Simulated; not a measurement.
# Sn: electron bands, by shell

Sn in the cubic space group Fd3̄m, with a = 6.467 Å. Computed with PBE and spin–orbit coupling (a plane-wave cutoff of 350 eV and 12 × 12 × 12 k-points). The size of the dots shows how much of each state lies on each shell, as shares of the weight projected on atoms.

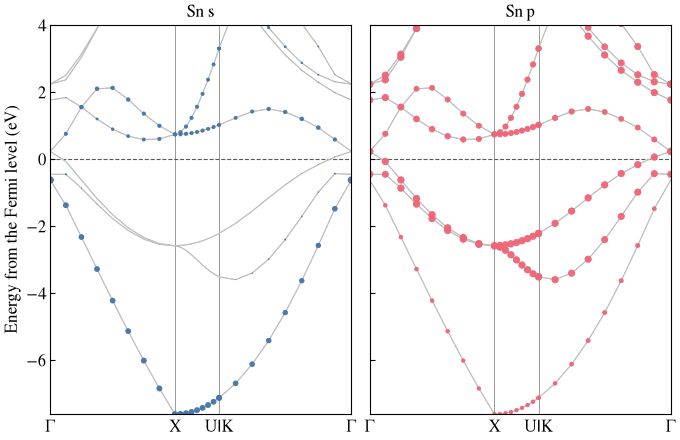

Within 0.3 eV of the Fermi level the states on these lines have 100 % of their weight on Sn p.

Cost of the run (SCF and bands, PBE, spin-orbit, Sn, 2 atoms, k-mesh 12×12×12, cutoff 350 eV): 5.7 s of wall time on 4 threads of AMD EPYC 9B14 (Zen 4), shared host.
